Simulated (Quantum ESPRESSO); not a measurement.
# SiC: infrared lines

Moissanite 3C (SiC) in the cubic space group F4̄3m, a = 4.325 Å. Zone-centre modes computed with LDA in Quantum ESPRESSO (a plane-wave cutoff of 1116 eV and 12 × 12 × 12 k-points), at the computed lattice constants. Each line is drawn with a width of 12 cm⁻¹, chosen for the plot; the lines are those of transverse modes, and the longitudinal ones of polar modes lie higher.

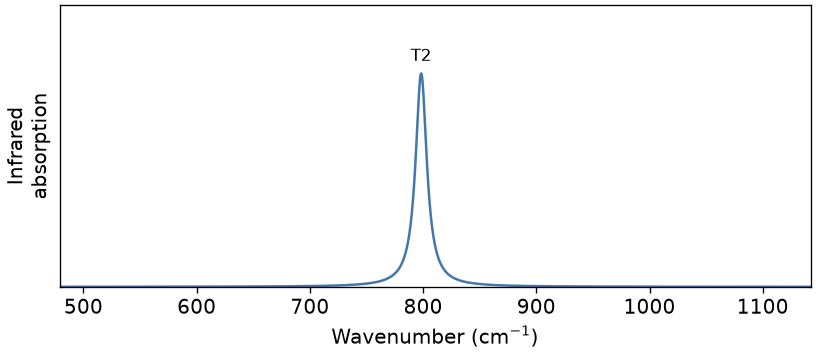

With two atoms in the primitive cell there are 3 optical modes. The two transverse ones lie at 798.3 cm⁻¹; the longitudinal one is lifted by its electric field.

Wall times in the study that this comes from, which may hold more runs than are used here (LDA, SiC, 2 atoms, k-mesh 12×12×12, cutoff 82 Ry), on shared hosts:

| program | run | hardware | wall time |
| --- | --- | --- | --- |
| Quantum ESPRESSO's pw.x | SCF | 4 MPI ranks of Arm Neoverse V1 | 6.8 s |
| Quantum ESPRESSO's ph.x | phonons by linear response | 4 MPI ranks of Arm Neoverse V1 | 62 s |
| Quantum ESPRESSO's dynmat.x | zone-centre modes, IR and Raman | 1 thread of Arm Neoverse V1 | 0.45 s |

Each time is that of one step. Some steps read the files of earlier runs, which need not all be listed here.

[This study's Quantum ESPRESSO runs used version 7.5.]
